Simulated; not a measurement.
**Molecular dynamics of CH₂Cl₂OSi (part 1 of 2)**

System: CH₂Cl₂OSi.
Method: UKS revPBE/def2-SVP.

The geometry comes from this level: PBE0-D4/def2-TZVP. Figures and captions count atoms from 1; the log counts them from 0 in places.

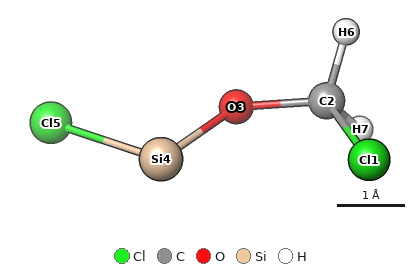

The input geometry (ball-and-stick view, seen at a tilt; atoms are numbered from 1 in the order of the input). Bond lengths as drawn: Cl–Si 2.09 Å, C–Cl 1.80 Å, C–H 1.09 Å, C–O 1.37 Å and O–Si 1.66 Å.

## Input file
```yaml
crystal:
  periodic: [false, false, false]
  atoms:
    - {symbol: Cl, position_ang: [-0.396667, -1.946301, 0.821731]}
    - {symbol: C, position_ang: [0.649045, -0.510839, 0.534922]}
    - {symbol: O, position_ang: [0.057238, 0.462704, -0.230492]}
    - {symbol: Si, position_ang: [-1.449678, 0.524264, -0.924546]}
    - {symbol: Cl, position_ang: [-1.231925, 2.405270, -1.805664]}
    - {symbol: H, position_ang: [0.891094, -0.116157, 1.521033]}
    - {symbol: H, position_ang: [1.542195, -0.886942, 0.037317]}
basis:
  gaussian: {orbitals: def2-SVP}
magnetization: {spin_polarized: true, initial_magnetization: 0}
hamiltonian: {xc: {name: revPBE}}
md: {timestep: 2 fs, n_steps: 50, ensemble: nvt_nose_hoover, temperature: 500, initial_velocities: maxwell_boltzmann, seed: 467}
```

Machine: 2 threads of Arm Neoverse V1, 23 GiB of memory available, shared host.

Launch command:
```bash
dft run in.yaml --threads 2 --pin off --events-out ev --progress --plain --max-ram 4352MiB
```

## The program's output
```
Functional definition: revPBE
  name "revPBE"
  cite "Zhang & Yang, Phys. Rev. Lett. 80, 890 (1998) doi:10.1103/PhysRevLett.80.890"
  cite "Perdew, Burke & Ernzerhof, Phys. Rev. Lett. 77, 3865 (1996) doi:10.1103/PhysRevLett.77.3865"
  parameter kappa = 1.245
  parameter beta = 0.06672455060314922
  exchange = pbe_x(kappa = kappa, mu = beta*pi^2/3)
  correlation = pbe_c(beta = beta)
1003 factors; their error is unknown
mean field evaluation 1: about -36015.7158 eV, gradient 3.5e1 eV
mean field evaluation 2: about -35965.8885 eV, gradient 1.1e2 eV
mean field evaluation 4: about -36020.5426 eV, gradient 8.3e0 eV
mean field evaluation 8: about -36020.7957 eV, gradient 1.1e-1 eV
mean field evaluation 16: about -36020.7958 eV, gradient 3.0e-5 eV
mean field -36020.79576766 eV, -1323.7398286892 hartree, gradient 3.0e-5 eV, S^2 0.000000; 0 other end points of the search recorded, 0 dependent functions left out
the calculation of the forces begins
reference -36020.79580832 eV, -1323.7398301833 hartree; 32, 32 occupied and 60, 60 virtual orbitals, 1003 factors
md step     0: t =     0.00 fs  T =   500.0 K  F+E_penalty+E_count = -36020.79576766 eV  E_kin = 0.323150 eV  conserved = -36020.47261766 eV  (31 SCF iters)
these checks for a lower state are left out or cut short: starts, cluster_reference, orbital_swaps, neighbouring_geometries, increment
1003 factors; their error is unknown
mean field -36020.74030662 eV, -1323.7377905336 hartree, gradient 1.2e-5 eV, S^2 0.000000; 0 other end points of the search recorded, 0 dependent functions left out
the calculation of the forces begins
reference -36020.74034721 eV, -1323.7377920252 hartree; 32, 32 occupied and 60, 60 virtual orbitals, 1003 factors
md step     1: t =     2.00 fs  T =   452.8 K  F+E_penalty+E_count = -36020.74030662 eV  E_kin = 0.292655 eV  conserved = -36020.44765399 eV  (33 SCF iters)
[... from here on the SCF iterations and repeated set-up lines of each step are left out, up to the last step ...]
md step     2: t =     4.00 fs  T =   487.4 K  F+E_penalty+E_count = -36020.78578199 eV  E_kin = 0.314995 eV  conserved = -36020.47081110 eV  (33 SCF iters)
md step     3: t =     6.00 fs  T =   416.5 K  F+E_penalty+E_count = -36020.72374500 eV  E_kin = 0.269171 eV  conserved = -36020.45462989 eV  (33 SCF iters)
md step     4: t =     8.00 fs  T =   413.9 K  F+E_penalty+E_count = -36020.72224569 eV  E_kin = 0.267494 eV  conserved = -36020.45486891 eV  (33 SCF iters)
md step     5: t =    10.00 fs  T =   476.5 K  F+E_penalty+E_count = -36020.77927058 eV  E_kin = 0.307939 eV  conserved = -36020.47155184 eV  (34 SCF iters)
md step     6: t =    12.00 fs  T =   410.3 K  F+E_penalty+E_count = -36020.71229379 eV  E_kin = 0.265189 eV  conserved = -36020.44744417 eV  (33 SCF iters)
md step     7: t =    14.00 fs  T =   422.7 K  F+E_penalty+E_count = -36020.74578946 eV  E_kin = 0.273222 eV  conserved = -36020.47305494 eV  (33 SCF iters)
md step     8: t =    16.00 fs  T =   317.2 K  F+E_penalty+E_count = -36020.66358303 eV  E_kin = 0.205038 eV  conserved = -36020.45919740 eV  (33 SCF iters)
md step     9: t =    18.00 fs  T =   207.4 K  F+E_penalty+E_count = -36020.58608216 eV  E_kin = 0.134053 eV  conserved = -36020.45284659 eV  (33 SCF iters)
md step    10: t =    20.00 fs  T =   218.4 K  F+E_penalty+E_count = -36020.60792296 eV  E_kin = 0.141133 eV  conserved = -36020.46780607 eV  (34 SCF iters)
md step    11: t =    22.00 fs  T =   151.1 K  F+E_penalty+E_count = -36020.54748059 eV  E_kin = 0.097663 eV  conserved = -36020.45105940 eV  (34 SCF iters)
md step    12: t =    24.00 fs  T =   215.0 K  F+E_penalty+E_count = -36020.60496540 eV  E_kin = 0.138974 eV  conserved = -36020.46752674 eV  (34 SCF iters)
md step    13: t =    26.00 fs  T =   270.6 K  F+E_penalty+E_count = -36020.63763815 eV  E_kin = 0.174857 eV  conserved = -36020.46477751 eV  (33 SCF iters)
md step    14: t =    28.00 fs  T =   252.0 K  F+E_penalty+E_count = -36020.61418508 eV  E_kin = 0.162851 eV  conserved = -36020.45389103 eV  (33 SCF iters)
md step    15: t =    30.00 fs  T =   338.1 K  F+E_penalty+E_count = -36020.68316232 eV  E_kin = 0.218529 eV  conserved = -36020.46790275 eV  (33 SCF iters)
md step    16: t =    32.00 fs  T =   313.3 K  F+E_penalty+E_count = -36020.65999654 eV  E_kin = 0.202464 eV  conserved = -36020.46164865 eV  (33 SCF iters)
md step    17: t =    34.00 fs  T =   325.3 K  F+E_penalty+E_count = -36020.66541484 eV  E_kin = 0.210238 eV  conserved = -36020.46018980 eV  (32 SCF iters)
md step    18: t =    36.00 fs  T =   383.5 K  F+E_penalty+E_count = -36020.70989217 eV  E_kin = 0.247873 eV  conserved = -36020.46809688 eV  (33 SCF iters)
md step    19: t =    38.00 fs  T =   332.2 K  F+E_penalty+E_count = -36020.66032035 eV  E_kin = 0.214705 eV  conserved = -36020.45282276 eV  (34 SCF iters)
md step    20: t =    40.00 fs  T =   397.5 K  F+E_penalty+E_count = -36020.71348392 eV  E_kin = 0.256881 eV  conserved = -36020.46503055 eV  (34 SCF iters)
md step    21: t =    42.00 fs  T =   373.0 K  F+E_penalty+E_count = -36020.70095910 eV  E_kin = 0.241039 eV  conserved = -36020.46968931 eV  (32 SCF iters)
md step    22: t =    44.00 fs  T =   291.0 K  F+E_penalty+E_count = -36020.62877032 eV  E_kin = 0.188083 eV  conserved = -36020.45166779 eV  (34 SCF iters)
md step    23: t =    46.00 fs  T =   293.0 K  F+E_penalty+E_count = -36020.64700050 eV  E_kin = 0.189337 eV  conserved = -36020.46977996 eV  (33 SCF iters)
md step    24: t =    48.00 fs  T =   171.3 K  F+E_penalty+E_count = -36020.54825462 eV  E_kin = 0.110724 eV  conserved = -36020.45060799 eV  (33 SCF iters)
md step    25: t =    50.00 fs  T =   191.6 K  F+E_penalty+E_count = -36020.56676854 eV  E_kin = 0.123837 eV  conserved = -36020.45682959 eV  (34 SCF iters)
md step    26: t =    52.00 fs  T =   238.3 K  F+E_penalty+E_count = -36020.61169215 eV  E_kin = 0.154009 eV  conserved = -36020.47263153 eV  (33 SCF iters)
md step    27: t =    54.00 fs  T =   191.8 K  F+E_penalty+E_count = -36020.54935232 eV  E_kin = 0.123949 eV  conserved = -36020.44147014 eV  (33 SCF iters)
md step    28: t =    56.00 fs  T =   288.3 K  F+E_penalty+E_count = -36020.64209746 eV  E_kin = 0.186340 eV  conserved = -36020.47316305 eV  (33 SCF iters)
md step    29: t =    58.00 fs  T =   233.1 K  F+E_penalty+E_count = -36020.58457328 eV  E_kin = 0.150671 eV  conserved = -36020.45283375 eV  (33 SCF iters)
md step    30: t =    60.00 fs  T =   246.5 K  F+E_penalty+E_count = -36020.59105956 eV  E_kin = 0.159301 eV  conserved = -36020.45217583 eV  (34 SCF iters)
md step    31: t =    62.00 fs  T =   340.3 K  F+E_penalty+E_count = -36020.66999044 eV  E_kin = 0.219957 eV  conserved = -36020.47236303 eV  (35 SCF iters)
md step    32: t =    64.00 fs  T =   295.9 K  F+E_penalty+E_count = -36020.60729667 eV  E_kin = 0.191265 eV  conserved = -36020.44051286 eV  (33 SCF iters)
md step    33: t =    66.00 fs  T =   394.9 K  F+E_penalty+E_count = -36020.70147598 eV  E_kin = 0.255227 eV  conserved = -36020.47316077 eV  (34 SCF iters)
md step    34: t =    68.00 fs  T =   374.3 K  F+E_penalty+E_count = -36020.66995657 eV  E_kin = 0.241939 eV  conserved = -36020.45771194 eV  (33 SCF iters)
md step    35: t =    70.00 fs  T =   333.9 K  F+E_penalty+E_count = -36020.63504473 eV  E_kin = 0.215826 eV  conserved = -36020.45154913 eV  (33 SCF iters)
md step    36: t =    72.00 fs  T =   391.6 K  F+E_penalty+E_count = -36020.68734922 eV  E_kin = 0.253103 eV  conserved = -36020.46936715 eV  (33 SCF iters)
md step    37: t =    74.00 fs  T =   311.8 K  F+E_penalty+E_count = -36020.61265738 eV  E_kin = 0.201504 eV  conserved = -36020.44905377 eV  (34 SCF iters)
md step    38: t =    76.00 fs  T =   328.9 K  F+E_penalty+E_count = -36020.63913766 eV  E_kin = 0.212586 eV  conserved = -36020.46707165 eV  (34 SCF iters)
md step    39: t =    78.00 fs  T =   322.2 K  F+E_penalty+E_count = -36020.62643273 eV  E_kin = 0.208221 eV  conserved = -36020.46148107 eV  (33 SCF iters)
md step    40: t =    80.00 fs  T =   263.2 K  F+E_penalty+E_count = -36020.57548531 eV  E_kin = 0.170079 eV  conserved = -36020.45123010 eV  (33 SCF iters)
md step    41: t =    82.00 fs  T =   330.9 K  F+E_penalty+E_count = -36020.63116627 eV  E_kin = 0.213873 eV  conserved = -36020.46580808 eV  (34 SCF iters)
md step    42: t =    84.00 fs  T =   303.5 K  F+E_penalty+E_count = -36020.60260489 eV  E_kin = 0.196166 eV  conserved = -36020.45791511 eV  (34 SCF iters)
md step    43: t =    86.00 fs  T =   303.5 K  F+E_penalty+E_count = -36020.60456280 eV  E_kin = 0.196156 eV  conserved = -36020.46280729 eV  (33 SCF iters)
md step    44: t =    88.00 fs  T =   313.7 K  F+E_penalty+E_count = -36020.60742378 eV  E_kin = 0.202727 eV  conserved = -36020.46216292 eV  (32 SCF iters)
md step    45: t =    90.00 fs  T =   268.2 K  F+E_penalty+E_count = -36020.56471677 eV  E_kin = 0.173318 eV  conserved = -36020.45184087 eV  (33 SCF iters)
md step    46: t =    92.00 fs  T =   351.8 K  F+E_penalty+E_count = -36020.62571270 eV  E_kin = 0.227377 eV  conserved = -36020.46205015 eV  (33 SCF iters)
md step    47: t =    94.00 fs  T =   383.8 K  F+E_penalty+E_count = -36020.64392312 eV  E_kin = 0.248047 eV  conserved = -36020.46356460 eV  (33 SCF iters)
md step    48: t =    96.00 fs  T =   410.0 K  F+E_penalty+E_count = -36020.64956248 eV  E_kin = 0.264977 eV  conserved = -36020.45664648 eV  (32 SCF iters)
md step    49: t =    98.00 fs  T =   477.6 K  F+E_penalty+E_count = -36020.69567394 eV  E_kin = 0.308692 eV  conserved = -36020.46400828 eV  (33 SCF iters)
these checks for a lower state are left out or cut short: starts, cluster_reference, orbital_swaps, neighbouring_geometries, increment
1003 factors; their error is unknown
mean field -36020.65540860 eV, -1323.7346705890 hartree, gradient 1.3e-5 eV, S^2 0.000000; 0 other end points of the search recorded, 0 dependent functions left out
the calculation of the forces begins
reference -36020.65544890 eV, -1323.7346720700 hartree; 32, 32 occupied and 60, 60 virtual orbitals, 1003 factors
1003 factors; their error is unknown
mean field evaluation 416: about -36020.7247 eV, gradient 1.2e-1 eV
mean field -36020.65540860 eV, -1323.7346705890 hartree, gradient 1.3e-5 eV, S^2 0.000000; 1 other end points of the search recorded, 0 dependent functions left out
the calculation of the forces begins
reference -36020.65544890 eV, -1323.7346720700 hartree; 32, 32 occupied and 60, 60 virtual orbitals, 1003 factors
md step    50: t =   100.00 fs  T =   440.7 K  F+E_penalty+E_count = -36020.65540860 eV  E_kin = 0.284798 eV  conserved = -36020.45282794 eV  (33 SCF iters)
```

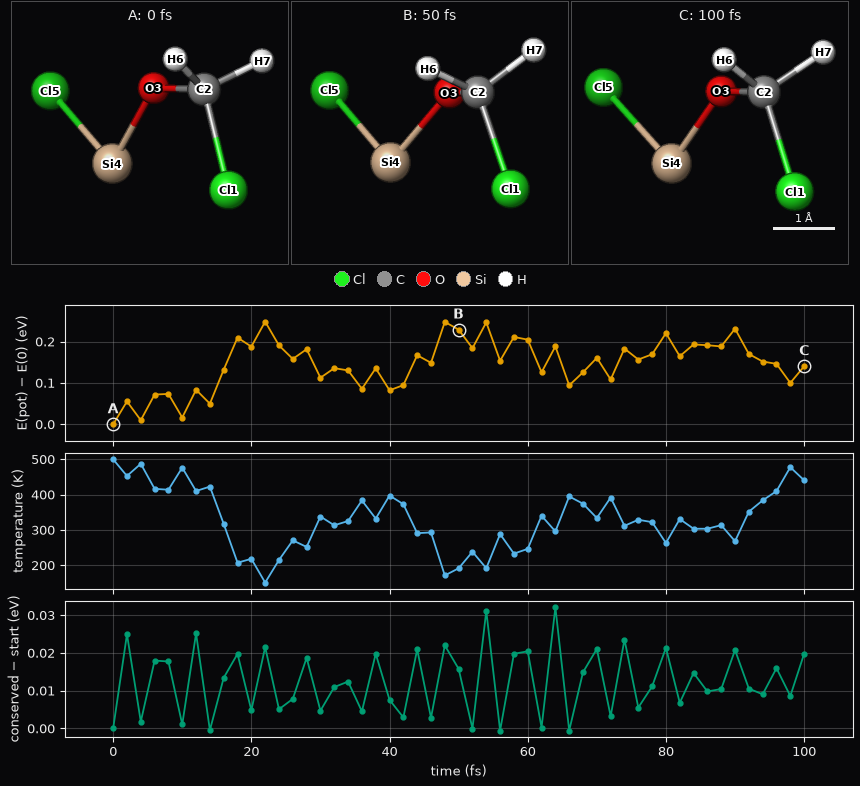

Frames of the molecular dynamics (ball-and-stick, seen at a tilt) above the curves, on which the letters mark them. The trajectory kept here has 51 frames over 100 fs. The temperature starts at 500 K, ranges from 151 to 500 K and averages 320 K over the second half. The potential energy ends 0.140 eV above its first value. The conserved quantity stays within 0.033 eV. After an unweighted best fit of the last frame on the first, the root-mean-square displacement is 0.15 Å.

```
Total energy: -36020.65544890 eV, -1323.7346720700 hartree
Atom 0 at    -0.346041    -2.082712     0.934760 Å, force     0.213266     0.690613    -0.188526 eV/Å
Atom 1 at     0.604349    -0.534533     0.591486 Å, force     1.804233     0.281312    -0.720947 eV/Å
Atom 2 at     0.065332     0.377866    -0.343898 Å, force     1.068626    -0.830479     0.732210 eV/Å
Atom 3 at    -1.460216     0.553640    -0.982118 Å, force    -1.086448     0.648229    -0.744046 eV/Å
Atom 4 at    -1.262440     2.558960    -1.847386 Å, force     0.041428    -0.697817     0.298758 eV/Å
Atom 5 at     0.733485     0.054062     1.520323 Å, force    -0.222273    -0.403272     0.377194 eV/Å
Atom 6 at     1.690245    -0.854419     0.260354 Å, force    -1.818832     0.311414     0.245356 eV/Å
Dipole moment:     0.279544    -0.196064     0.274920 e Å
```

## Trajectory as extended XYZ (Å, eV, eV/Å), 28 of the 51 frames kept, from step=0 to step=50
```
7
Properties=species:S:1:pos:R:3:forces:R:3 step=0 time_fs=0.0 energy=-36020.79577 temperature=500.0
Cl   -0.3967   -1.9463    0.8217   -0.3810  -0.6559   0.1735
C     0.6490   -0.5108    0.5349   -0.1047   0.0623  -0.0782
O     0.0572    0.4627   -0.2305    1.0148   0.3263   0.2762
Si   -1.4497    0.5243   -0.9245   -1.3608  -0.3675  -0.4070
Cl   -1.2319    2.4053   -1.8057    0.0125   0.5939  -0.3029
H     0.8911   -0.1162    1.5210    0.2230   0.2414   0.5944
H     1.5422   -0.8869    0.0373    0.5962  -0.2004  -0.2562
7
Properties=species:S:1:pos:R:3:forces:R:3 step=2 time_fs=4.0 energy=-36020.78578 temperature=487.4
Cl   -0.3976   -1.9492    0.8227   -0.2803  -0.5177  -0.0226
C     0.6547   -0.4941    0.5587    0.0453   0.1349   0.2464
O     0.0744    0.4661   -0.2729    1.1661  -0.2608   1.1884
Si   -1.4698    0.5065   -0.9199   -0.9095   0.1092  -0.4141
Cl   -1.2251    2.4161   -1.8034   -0.1211   0.1776  -0.1649
H     0.8703   -0.1807    1.6231   -0.1384   0.4587  -0.8070
H     1.5775   -0.8580    0.0803    0.2378  -0.1019  -0.0261
7
Properties=species:S:1:pos:R:3:forces:R:3 step=4 time_fs=8.0 energy=-36020.72225 temperature=413.9
Cl   -0.3997   -1.9544    0.8237   -0.0801  -0.2339  -0.0718
C     0.6597   -0.4756    0.5843    1.1674  -0.7129  -1.7351
O     0.1023    0.4671   -0.3042    0.5241  -0.5913   1.3733
Si   -1.4947    0.4893   -0.9174    0.0113   0.5323  -0.2603
Cl   -1.2189    2.4278   -1.8019   -0.2465  -0.2087  -0.0295
H     0.8341   -0.1725    1.6290   -0.0432   0.7785  -0.0259
H     1.6603   -0.8507    0.1108   -1.3330   0.4360   0.7494
7
Properties=species:S:1:pos:R:3:forces:R:3 step=6 time_fs=12.0 energy=-36020.71229 temperature=410.3
Cl   -0.4022   -1.9606    0.8244    0.2062   0.0826  -0.0192
C     0.6751   -0.4639    0.5917   -2.4196   1.0070   0.2267
O     0.1351    0.4625   -0.3229   -0.4362  -0.6825   0.7332
Si   -1.5195    0.4750   -0.9163    1.0367   0.8598  -0.0750
Cl   -1.2137    2.4385   -1.8006   -0.3470  -0.5142   0.0898
H     0.7880   -0.0544    1.6183   -0.1080   0.1903  -0.1391
H     1.5966   -0.7990    0.2285    2.0679  -0.9430  -0.8164
7
Properties=species:S:1:pos:R:3:forces:R:3 step=7 time_fs=14.0 energy=-36020.74579 temperature=422.7
Cl   -0.4031   -1.9636    0.8247    0.2752   0.2447   0.0227
C     0.6745   -0.4550    0.5940   -0.9170   0.7921   0.2533
O     0.1504    0.4578   -0.3291   -0.8337  -0.6886   0.3296
Si   -1.5301    0.4695   -0.9160    1.3986   0.9813  -0.0402
Cl   -1.2117    2.4431   -1.7998   -0.3824  -0.6361   0.1417
H     0.7599    0.0250    1.6135   -0.0791  -0.3590  -0.4933
H     1.6460   -0.8127    0.2566    0.5384  -0.3344  -0.2138
```

Run time: the run behind this (7 atoms in its input) took 2.2 min (wall time) on 2 threads of Arm Neoverse V1. The machine was shared, so the time is rough. The program was a development build.
